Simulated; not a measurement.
# Ba2InOsO6: one candidate structure

Where does Ba2InOsO6 go from the start given, structure listed in a database for this formula (Fm-3m, No. 225)?

Method: DFT PBE, scalar-relativistic, plane waves, PAW.

## 1. The starting structure

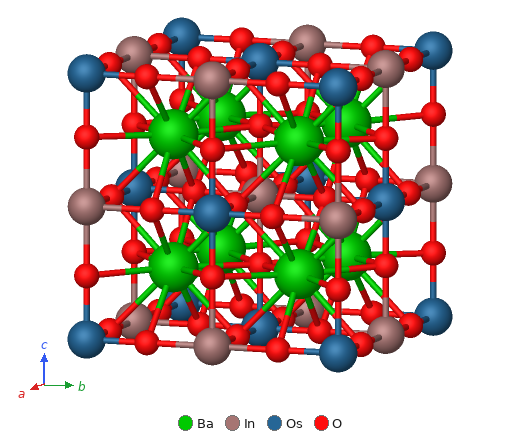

The starting structure, seen slightly off an axis (barium green, indium brown, osmium blue, oxygen red). Atoms on the faces are drawn again on the opposite ones. The cell drawn here is the conventional one.

As a file:

```xyz
10
Lattice="0.0000 4.1701 4.1701 4.1701 0.0000 4.1701 4.1701 4.1701 0.0000" Properties=species:S:1:pos:R:3 pbc="T T T"
Ba    2.0851    2.0851    2.0851
Ba    6.2552    6.2552    6.2552
In    4.1701    4.1701    4.1701
Os    0.0000    0.0000    0.0000
O     1.9951    4.1701    4.1701
O     6.3451    4.1701    4.1701
O     4.1701    1.9951    4.1701
O     4.1701    6.3451    4.1701
O     4.1701    4.1701    1.9951
O     4.1701    4.1701    6.3451
```

## 2. Probe: one point at the start

The input, input.yaml:

```yaml
crystal:
  lattice:
    - [0.0, 4.170101, 4.170101]
    - [4.170101, 0.0, 4.170101]
    - [4.170101, 4.170101, 0.0]
  atoms:
    - { symbol: Ba, position: [0.25, 0.25, 0.25] }
    - { symbol: Ba, position: [0.75, 0.75, 0.75] }
    - { symbol: In, position: [0.5, 0.5, 0.5] }
    - { symbol: Os, position: [0.0, 0.0, 0.0], spin: 1.0 }
    - { symbol: O, position: [0.760781, 0.239219, 0.239219] }
    - { symbol: O, position: [0.239219, 0.760781, 0.760781] }
    - { symbol: O, position: [0.239219, 0.760781, 0.239219] }
    - { symbol: O, position: [0.760781, 0.239219, 0.760781] }
    - { symbol: O, position: [0.239219, 0.239219, 0.760781] }
    - { symbol: O, position: [0.760781, 0.760781, 0.239219] }
basis:
  ecutwfc: 420
kpoints:
  mp_grid: { grid: [4, 4, 4] }
hamiltonian:
  xc: pbe
scf:
  occupations: { method: gaussian, width: 0.1 }
  lower_state_search: "off"
output:
  forces: true
  stress: true
  eigenvalues: true
  populations: true
magnetization:
  spin_polarized: true
```

Command:

```bash
> dft run input.yaml --threads 1 --pin off --max-ram 2560MiB --backend cpu --events-out ev --progress --plain --runs-dir out
```

Output, cut to the lines that bear on the results:

```text
[...]
SCF converged after 12 iterations
Magnetization: 2.9998 μB (43.9999 up, 41.0001 down)
Absolute magnetization: 3.0862 μB (∫|ρ↑−ρ↓|, with the PAW one-centre terms)
Spin contamination: 0.0067 ħ² per cell (⟨S²⟩ above its minimum at these occupations)
[...]
Free energy (F): -32290.483767 eV
[...]
E sigma→0 (E₀):  -32290.483742 eV
Entropy (-TS):   -0.000051 eV (-0.005 meV/atom)
Fermi energy:    11.691431 eV
[...]
--- Forces (eV/Å), atoms counted from 1 ---
  atom   1  Ba     0.00000000    -0.00000000     0.00000000
  atom   2  Ba    -0.00000000     0.00000000    -0.00000000
  atom   3  In     0.00000000    -0.00000000    -0.00000000
  atom   4  Os    -0.00000000     0.00000000    -0.00000000
  atom   5  O     -0.16443768    -0.00000000    -0.00000000
  atom   6  O      0.16443768     0.00000000     0.00000000
  atom   7  O      0.00000000    -0.16443768    -0.00000000
  atom   8  O     -0.00000000     0.16443768    -0.00000000
[...]
--- Stress (GPa, compression-positive) ---
       -1.885492       0.000000      -0.000000
        0.000000      -1.885492       0.000000
       -0.000000       0.000000      -1.885492
  P = ⅓ Tr σ = -1.8855 GPa (-18.855 kbar)
--- Band table (eV; the first three rows and the last of 16) ---
[...]
--- Löwdin populations: 10 sites ---
  site symbol       q [e]    m [muB]
     0     Ba      8.1632     0.0123
     1     Ba      8.1632     0.0123
     2     In     12.1038     0.0065
     3     Os     14.3191     1.9195
     4      O      6.9088     0.1639
     5      O      6.9088     0.1639
     6      O      6.9088     0.1639
     7      O      6.9088     0.1639
     8      O      6.9088     0.1639
     9      O      6.9088     0.1639
  spilling = 0.009387 (of n_electrons = 85.000000)
```

Run time: 18 s. Hardware: 1 thread of Arm Neoverse V1, shared host; peak memory 0.48 GiB.

By site:

```tsv
atom	moment in the atom's sphere (μB)	Löwdin electrons
Ba1	0.01	8.16
Ba2	0.01	8.16
In3	0.00	12.10
Os4	1.34	14.32
O5	0.13	6.91
O6	0.13	6.91
O7	0.13	6.91
O8	0.13	6.91
O9	0.13	6.91
O10	0.13	6.91
```

The Löwdin counts miss 0.80 of the 85 electrons, which the atomic orbitals do not span, so they are no charges.

Read-out: pressure -1.9 GPa, largest force 0.16 eV/Å, gap on this mesh 0.43 eV. The gap decides the next run's mesh: 8×8×8 points and a smearing of 0.02 eV.

## 3. Full relaxation

The input, input.yaml:

```yaml
crystal:
  lattice:
    - [0.0, 4.170101, 4.170101]
    - [4.170101, 0.0, 4.170101]
    - [4.170101, 4.170101, 0.0]
  atoms:
    - { symbol: Ba, position: [0.25, 0.25, 0.25] }
    - { symbol: Ba, position: [0.75, 0.75, 0.75] }
    - { symbol: In, position: [0.5, 0.5, 0.5] }
    - { symbol: Os, position: [0.0, 0.0, 0.0], spin: 1.47 }
    - { symbol: O, position: [0.760781, 0.239219, 0.239219], spin: 0.14 }
    - { symbol: O, position: [0.239219, 0.760781, 0.760781], spin: 0.14 }
    - { symbol: O, position: [0.239219, 0.760781, 0.239219], spin: 0.14 }
    - { symbol: O, position: [0.760781, 0.239219, 0.760781], spin: 0.14 }
    - { symbol: O, position: [0.239219, 0.239219, 0.760781], spin: 0.14 }
    - { symbol: O, position: [0.760781, 0.760781, 0.239219], spin: 0.14 }
basis:
  ecutwfc: 420
kpoints:
  mp_grid: { grid: [8, 8, 8] }
hamiltonian:
  xc: pbe
scf:
  occupations: { method: gaussian, width: 0.02 }
output:
  forces: true
  stress: true
  eigenvalues: true
  populations: true
magnetization:
  spin_polarized: true
relax:
  adjacent_minimum: "off"
  f_tol: 0.01
  max_steps: 80
  cell: { stress_tol: 0.05 }
```

Command:

```bash
> dft run input.yaml --threads 1 --pin off --max-ram 2560MiB --backend cpu --events-out ev --progress --plain --runs-dir out
```

Output:

```text
Warning: RAYON_NUM_THREADS=1 ignored (pool sized by the plan → 1); use --threads N
Engine: dft, aarch64-unknown-linux-gnu
Pseudopotentials: kind: paw
Pseudopotential: Ba, paw, valence charge 10, recommended cutoff 420 eV (normal), Ba.paw
Pseudopotential: In, paw, valence charge 13, recommended cutoff 420 eV (normal), In.paw
Pseudopotential: Os, paw, valence charge 16, recommended cutoff 420 eV (normal), Os.paw
Pseudopotential: O, paw, valence charge 6, recommended cutoff 420 eV (normal), O.paw
Functional definition: PBE
  parameter kappa = 0.804
  parameter beta = 0.06672455060314922
  exchange = pbe_x(kappa = kappa, mu = beta*pi^2/3)
  correlation = pbe_c(beta = beta)
Crystal: 10 atoms, lattice volume = 145.034 Å³
Basis set: ecut = 420 eV, 2741 PW (Γ), exchange–correlation on 80×80×80 points (8 copies of the dense FFT grid, shifted against one another)
Bands: 54, of which v1, the nominal top of the filled ones, is band 43 counted from 1 (42 counted from 0)
Symmetry: 48 space group operations
Space group: Fm-3m (ITA 225), of the structure as read, at distance tolerance 5.3e-5 Å
Magnetic group: BNS 225.116 (UNI 1618), of the structure as read, at distance tolerance 5.3e-5 Å
k-points: 29 of 512
Non-local potential: Ba, projectors of the file, l = 0: 3, l = 1: 2, l = 2: 2, l = 3: 2
Non-local potential: In, projectors of the file, l = 0: 2, l = 1: 2, l = 2: 2, l = 3: 2
Non-local potential: Os, projectors of the file, l = 0: 3, l = 1: 2, l = 2: 2, l = 3: 1
Non-local potential: O, projectors of the file, l = 0: 2, l = 1: 2, l = 2: 1
PAW form: soft (Blöchl's): semilocal exchange-correlation on the pseudo side does not see the compensation charge
PAW one-centre angular grid: Ba, 194 points (default); XC on 64 Gauss nodes
PAW one-centre angular grid: In, 590 points (default); XC on 64 Gauss nodes
PAW one-centre angular grid: Os, 590 points (default); XC on 64 Gauss nodes
PAW one-centre angular grid: O, 110 points (default); XC on 64 Gauss nodes
Initial density: superposition of atomic densities (chi_scale 0.1, normalization cell, long waves kept (reshape's long-wave potential 0.01 eV rms))
Starting moments: Σ|m| = 2.31 μB on 7 of 10 sites
Initial wavefunctions: pseudopotential atomic-orbital guess
Functional: x = pbe(κ = 0.804, μ = 0.2195149727645171), c = pbe(β = 0.06672455060314922)
SCF iter   1: F=—  HF=-32286.719190 eV  |F-HF|=—  |Δ(HF+E_count)|=         —  Δρ=4.47e-2 (↑4.47e-2 ↓3.68e-2)  dr2=1.56e1  dr2_m=9.64e-2  M=1.908 μB ∫|m|=1.925 μB  β_m=0.30  ethr=3.10e-3  ⟨swp⟩=9.8  Hψ=15243  notcnv=0  defer=1
Mixer restart at iter 1: flushing history
preconditioner: auto → Kerker (q_TF=auto, 2.496 Å⁻¹)  [metal: Δε(μ)=0.007 eV  Ē_g=12.671 eV  σ=0.020 eV  W_gap=0.19  n_scr=26 (ndim 8)  ℏωp=26.3 eV  f_vac=0.000  D(μ)=5.35/eV (n_scr^D=50)]
spin=Collinear: Kerker preconditioning applied to the charge; magnetization (m = ρ↑ − ρ↓) channel mixes plain (no charge-response kernel on spin).
SCF iter   2: F=—  HF=-32285.673470 eV  |F-HF|=—  |Δ(HF+E_count)|=    1.05e0  Δρ=2.63e-2 (↑2.63e-2 ↓2.25e-2)  dr2=6.79e0  dr2_m=6.24e-2  M=2.021 μB ∫|m|=2.052 μB  β_m=0.52  ethr=3.10e-3  ⟨swp⟩=3.3  Hψ=5327  notcnv=0  defer=276
SCF iter   3: F=—  HF=-32289.550847 eV  |F-HF|=—  |Δ(HF+E_count)|=    3.88e0  Δρ=1.25e-2 (↑1.25e-2 ↓1.17e-2)  dr2=1.04e0  dr2_m=5.87e-2  M=2.481 μB ∫|m|=2.510 μB  β_m=0.76  ethr=3.10e-3  ⟨swp⟩=5.2  Hψ=6576  notcnv=0  defer=284
SCF iter   4: F=—  HF=-32290.280228 eV  |F-HF|=—  |Δ(HF+E_count)|=   7.29e-1  Δρ=5.54e-3 (↑5.54e-3 ↓4.83e-3)  dr2=7.22e-2  dr2_m=1.49e-2  M=3.000 μB ∫|m|=3.053 μB  β_m=0.88  ethr=1.23e-3  ⟨swp⟩=4.8  Hψ=7396  notcnv=0  defer=299
SCF iter   5: F=—  HF=-32290.488148 eV  |F-HF|=—  |Δ(HF+E_count)|=         —  Δρ=1.81e-3 (↑1.81e-3 ↓1.71e-3)  dr2=1.53e-2  dr2_m=1.30e-3  M=3.000 μB ∫|m|=3.077 μB  β_m=0.88  ethr=8.50e-5  ⟨swp⟩=3.9  Hψ=6688  notcnv=0  defer=328
Mixer restart at iter 5: flushing history
SCF iter   6: F=—  HF=-32290.486042 eV  |F-HF|=—  |Δ(HF+E_count)|=   2.11e-3  Δρ=7.39e-4 (↑7.39e-4 ↓6.81e-4)  dr2=4.70e-3  dr2_m=7.43e-5  M=3.000 μB ∫|m|=3.080 μB  β_m=0.93  ethr=1.80e-5  ⟨swp⟩=2.6  Hψ=5939  notcnv=0  defer=326
SCF iter   7: F=—  HF=-32290.485022 eV  |F-HF|=—  |Δ(HF+E_count)|=   1.02e-3  Δρ=4.00e-4 (↑4.00e-4 ↓3.90e-4)  dr2=1.61e-3  dr2_m=2.03e-6  M=3.000 μB ∫|m|=3.081 μB  β_m=0.96  ethr=5.53e-6  ⟨swp⟩=2.8  Hψ=5571  notcnv=0  defer=328
SCF iter   8: F=—  HF=-32290.484581 eV  |F-HF|=—  |Δ(HF+E_count)|=   4.41e-4  Δρ=9.49e-5 (↑6.82e-5 ↓9.49e-5)  dr2=7.16e-5  dr2_m=3.16e-6  M=3.000 μB ∫|m|=3.081 μB  β_m=0.98  ethr=1.90e-6  ⟨swp⟩=2.5  Hψ=5290  notcnv=0  defer=327
SCF iter   9: F=—  HF=-32290.484622 eV  |F-HF|=—  |Δ(HF+E_count)|=   4.11e-5  Δρ=3.00e-5 (↑1.86e-5 ↓3.00e-5)  dr2=6.80e-6  dr2_m=2.14e-7  M=3.000 μB ∫|m|=3.081 μB  β_m=0.99  ethr=8.42e-8  ⟨swp⟩=2.0  Hψ=5388  notcnv=0  defer=326
SCF iter  10: F=—  HF=-32290.484621 eV  |F-HF|=—  |Δ(HF+E_count)|=   2.20e-7  Δρ=1.93e-5 (↑1.03e-5 ↓1.93e-5)  dr2=1.31e-6  dr2_m=7.05e-8  M=3.000 μB ∫|m|=3.081 μB  β_m=0.87  ethr=8.00e-9  ⟨swp⟩=2.0  Hψ=5509  notcnv=0  defer=326
SCF iter  11: F=—  HF=-32290.484622 eV  |F-HF|=—  |Δ(HF+E_count)|=   7.23e-7  Δρ=7.56e-6 (↑3.70e-6 ↓7.56e-6)  dr2=2.13e-7  dr2_m=1.46e-8  M=3.000 μB ∫|m|=3.081 μB  β_m=0.94  ethr=1.54e-9  ⟨swp⟩=2.0  Hψ=5308  notcnv=0  defer=326
SCF iter  12: F=—  HF=-32290.484622 eV  |F-HF|=—  |Δ(HF+E_count)|=   1.22e-7  Δρ=1.32e-6 (↑1.32e-6 ↓1.29e-6)  dr2=1.12e-8  dr2_m=3.59e-11  M=3.000 μB ∫|m|=3.081 μB  β_m=0.97  ethr=2.51e-10  ⟨swp⟩=2.0  Hψ=5384  notcnv=0  defer=326
SCF iter  13: F=-32290.484622 eV  HF=-32290.484622 eV  |F-HF|=1.98e-9  |Δ(HF+E_count)|=   1.47e-8  Δρ=7.73e-7 (↑4.89e-7 ↓7.73e-7)  dr2=2.94e-9  dr2_m=9.16e-11  M=3.000 μB ∫|m|=3.081 μB  ethr=1.31e-11  ⟨swp⟩=13.7  Hψ=17264  notcnv=0
SCF 1 converged in 13 iterations: F = -32290.484622 eV  dr2 = 2.94e-9
relax step   1: F+E_penalty+E_count = -32290.48462231 eV  Δ(F+E_penalty+E_count) = +0.000e0 eV  max|allowed force component| = 1.637e-1 eV/Å  Δτ_max = 0.0000 Å  P = -1.883 GPa  Ω = 145.034 Å³  (13 SCF iters, dr2 threshold 1.00e-7 eV, accepted)
[... from here on, the SCF cycles and remarks between the steps are left out ...]
relax step   2: F+E_penalty+E_count = -32290.50265054 eV  Δ(F+E_penalty+E_count) = -1.803e-2 eV  max|allowed force component| = 1.467e-2 eV/Å  Δτ_max = 0.0017 Å  P = +0.604 GPa  Ω = 142.729 Å³  energy of the carried Pulay correction = +7.678e-3 eV  (7 SCF iters, dr2 threshold 1.00e-6 eV, accepted)
relax step   3: F+E_penalty+E_count = -32290.50184028 eV  Δ(F+E_penalty+E_count) = +8.103e-4 eV  max|allowed force component| = 1.194e-2 eV/Å  Δτ_max = 0.0008 Å  P = -0.003 GPa  Ω = 143.321 Å³  energy of the carried Pulay correction = +5.693e-3 eV  (6 SCF iters, dr2 threshold 9.12e-7 eV, accepted)
relax step   4: F+E_penalty+E_count = -32290.50181482 eV  Δ(F+E_penalty+E_count) = +2.546e-5 eV  max|allowed force component| = 2.326e-3 eV/Å  Δτ_max = 0.0003 Å  P = -0.003 GPa  Ω = 143.333 Å³  energy of the carried Pulay correction = +5.655e-3 eV  (6 SCF iters, dr2 threshold 8.91e-9 eV, accepted)
relax step   5: F+E_penalty+E_count = -32290.49637593 eV  Δ(F+E_penalty+E_count) = +5.439e-3 eV  max|allowed force component| = 2.316e-3 eV/Å  Δτ_max = 0.0000 Å  P = -0.067 GPa  Ω = 143.333 Å³  stress off target by 6.75e-2 GPa  SCF on the basis re-selected at this cell (its energy is not comparable with the rows above)  (9 SCF iters)
relax step   6: F+E_penalty+E_count = -32290.49659772 eV  Δ(F+E_penalty+E_count) = -2.218e-4 eV  max|allowed force component| = 3.225e-5 eV/Å  Δτ_max = 0.0000 Å  P = -0.002 GPa  Ω = 143.270 Å³  energy of the carried Pulay correction = +2.084e-4 eV  (6 SCF iters, dr2 threshold 1.14e-8 eV, accepted)
relax step   7: F+E_penalty+E_count = -32290.49632719 eV  Δ(F+E_penalty+E_count) = +2.705e-4 eV  max|allowed force component| = 2.228e-5 eV/Å  Δτ_max = 0.0000 Å  P = -0.003 GPa  Ω = 143.270 Å³  stress off target by 3.07e-3 GPa  SCF on the basis re-selected at this cell (its energy is not comparable with the rows above)  (6 SCF iters)
basis re-selected at this cell: Δ(F+E_penalty+E_count) = +2.705e-4 eV, ΔP = -0.001 GPa vs the last step (what re-selecting the basis moved, of the pressure what is left beyond the Pulay correction that the steps carried, after the strain that the cell walked since its last selection, with what the two solves' SCF thresholds leave and, on support functions, any second-order correction that the steps lacked; it is no measure of the basis error at this ecutwfc). This SCF's stress stands 3.07e-3 GPa from its target on what of the cell is left free (relax.cell.stress_tol is 5.00e-2 GPa) and its largest allowed force component is 2.23e-5 eV/Å (relax.f_tol is 1.00e-2 eV/Å): within both
SCF converged after 6 iterations
Magnetization: 3.0000 μB (44.0000 up, 41.0000 down)
Absolute magnetization: 3.0837 μB (∫|ρ↑−ρ↓|, with the PAW one-centre terms)
Spin contamination: 0.0064 ħ² per cell (⟨S²⟩ above its minimum at these occupations)
Per-site moments (μB) at R_I (Å): [(0.013547557343916867, 1.21198969261884), (0.013547557343916803, 1.2119896926188396), (0.0005462175726790282, 0.8946693862121635), (1.3231394065661437, 0.8184963573352847), (0.12682561893384306, 0.8184963573352847), (0.12682561893384323, 0.8184963573352851), (0.12682561893384323, 0.8184963573352848), (0.1268256189338433, 0.8184963573352851), (0.12682561893384328, 0.8184963573352848), (0.1268256189338434, 0.8184963573352851)]
Free energy (F): -32290.496327 eV
Harris-Foulkes:  -32290.496327 eV  (|F-HF|=0.00e0)
Internal energy: -32290.496327 eV  (E = F + TS)
E sigma→0 (E₀):  -32290.496327 eV
Fermi energy:    11.912178 eV
--- Per-component energies (eV) ---
  E_band       = -219.608270
  E_kinetic    = 2193.021364
  E_local      = -5243.094231  (includes V_loc(G=0)·N_el)
  E_nonlocal   = 772.379164
  E_hartree    = 2042.245863
  E_xc         = -1260.153488
  E_vxc        = -1219.116749  (∫ρ·V_xc dr)
  E_paw        = -24572.620864  (= ΣΔE_a)
  E_vpaw       = -807.304187  (= ΣTr[D̂ρ^β])
  E_aug_tail   = 0.014660  (compensation charges beyond the density's cutoff)
  E_ewald      = -6222.288796
  E_smearing   = -0.000000  (= −TS)
  E_closure    = 0.000000  (closes the sum)
  Σ components = -32290.496327   (vs F -32290.496327, Δ=0.00e0)
--- Forces (eV/Å), atoms counted from 1 ---
  atom   1  Ba    -0.00000000     0.00000000     0.00000000
  atom   2  Ba     0.00000000    -0.00000000    -0.00000000
  atom   3  In     0.00000000     0.00000000     0.00000000
  atom   4  Os    -0.00000000     0.00000000     0.00000000
  atom   5  O      0.00002228    -0.00000000     0.00000000
  atom   6  O     -0.00002228     0.00000000    -0.00000000
  atom   7  O      0.00000000     0.00002228     0.00000000
  atom   8  O     -0.00000000    -0.00002228    -0.00000000
  atom   9  O      0.00000000     0.00000000     0.00002228
  atom  10  O     -0.00000000    -0.00000000    -0.00002228
  max |Σ_I F_I| component: 7.81e-18 eV/Å
--- Stress (GPa, compression-positive) ---
       -0.003073      -0.000000      -0.000000
       -0.000000      -0.003073      -0.000000
       -0.000000      -0.000000      -0.003073
  P = ⅓ Tr σ = -0.0031 GPa (-0.031 kbar)
--- Band table (eV; the first three rows and the last of 58) ---
  k-point 0 ↑: bands = ["-76.5440", "-36.0536", "-36.0536", "-36.0536", "-14.9486", "-14.7877", "-7.3106", "-6.7253", "-6.7253", "-6.2402", "-6.2402", "-6.2402", "-2.6562", "-2.6562", "-2.6562", "-2.3907", "-2.3907", "-0.5405", "-0.5405", "-0.5405", "-0.1245", "-0.1245", "-0.1245", "3.3434", "5.9837", "5.9837", "6.3729", "6.3729", "6.3729", "6.8037", "6.8037", "6.8037", "8.8368", "8.8368", "8.8368", "9.4127", "9.4127", "9.4127", "9.8369", "9.8369", "9.8369", "11.2516", "11.2516", "11.2516", "13.7520", "14.9574", "14.9574", "15.8955", "15.8955", "15.8955", "16.1981", "16.1981", "17.8629", "17.8629"]
[... 3 lines left out ...]
--- Relaxed structure (5 steps of the walk, 5 accepted, 2 SCFs on fresh bases) ---
  F+E_penalty+E_count = -32290.49632719 eV   max|allowed force component| = 2.228e-5 eV/Å   (the final SCF, on the basis selected at the relaxed cell)
  cell:  # Å, volume = 143.2703 Å³
    - [4.936115740465255e-35, 4.153129075266542, 4.153129075266542]
    - [4.153129075266542, -4.21957904833931e-35, 4.153129075266542]
    - [4.153129075266542, 4.153129075266542, -3.2244151145667407e-34]
  atoms:
    - { symbol: Ba, position: [0.24999999999999997, 0.24999999999999997, 0.24999999999999997] }
    - { symbol: Ba, position: [0.75, 0.75, 0.75] }
    - { symbol: In, position: [0.49999999999999994, 0.49999999999999994, 0.49999999999999994] }
    - { symbol: Os, position: [-1.234972562848278e-20, 1.2349725628482768e-20, -7.149841153332089e-21] }
    - { symbol: O, position: [0.7611158288629953, 0.2388841711370045, 0.2388841711370045] }
    - { symbol: O, position: [0.23888417113700455, 0.7611158288629953, 0.7611158288629953] }
    - { symbol: O, position: [0.2388841711370045, 0.7611158288629953, 0.2388841711370045] }
    - { symbol: O, position: [0.7611158288629953, 0.23888417113700455, 0.7611158288629953] }
    - { symbol: O, position: [0.23888417113700453, 0.23888417113700453, 0.7611158288629953] }
    - { symbol: O, position: [0.7611158288629953, 0.7611158288629953, 0.23888417113700455] }
--- Löwdin populations: 10 sites ---
  site symbol       q [e]    m [muB]
     0     Ba      8.1602     0.0126
     1     Ba      8.1602     0.0126
     2     In     12.1064     0.0070
     3     Os     14.3136     1.9146
     4      O      6.9095     0.1640
     5      O      6.9095     0.1640
     6      O      6.9095     0.1640
     7      O      6.9095     0.1640
     8      O      6.9095     0.1640
     9      O      6.9095     0.1640
  spilling = 0.009439 (of n_electrons = 85.000000)
```

Run time: 5.6 min. Hardware: 1 thread of Arm Neoverse V1, shared host; peak memory 0.7 GiB.

Relaxation path:

```
step  E - E(step 1) (eV/cell)  largest force component (eV/Å)  pressure (GPa)  volume (Å³)
   1                   0.0000                          0.1637           -1.88       145.03
   2                  -0.0180                          0.0147            0.60       142.73
   3                  -0.0172                          0.0119            0.00       143.32
   4                  -0.0172                          0.0023            0.00       143.33
   5                  -0.0118                          0.0023           -0.07       143.33
   6                  -0.0120                          0.0000            0.00       143.27
   7                  -0.0117                          0.0000            0.00       143.27
```

Step 1 is the start. Steps 5, 7 each repeat the geometry before them on a plane-wave basis chosen anew, so the energy can jump there without any move.

Lengths and angles in the start's conventional setting:

|  | before | after | change |
| --- | --- | --- | --- |
| a (Å) | 8.340 | 8.306 | -0.4 % |
| b (Å) | 8.340 | 8.306 | -0.4 % |
| c (Å) | 8.340 | 8.306 | -0.4 % |
| volume (Å³/atom) | 14.50 | 14.33 | -1.2 % |
| shortest distance (Å) | 1.995 | 1.984 | -0.5 % |
| space group (0.01 Å) | Fm-3m | Fm-3m | same |

Forces and stress were held to the start's 48 operations: a distortion of lower symmetry was not tested.

Site by site:

```tsv
atom	moment in the atom's sphere (μB)	Löwdin electrons
Ba1	0.01	8.16
Ba2	0.01	8.16
In3	0.00	12.11
Os4	1.32	14.31
O5	0.13	6.91
O6	0.13	6.91
O7	0.13	6.91
O8	0.13	6.91
O9	0.13	6.91
O10	0.13	6.91
```

The Löwdin counts miss 0.80 of the 85 electrons, which the atomic orbitals do not span, so they are no charges.

(Continued in part 2 of 2.)
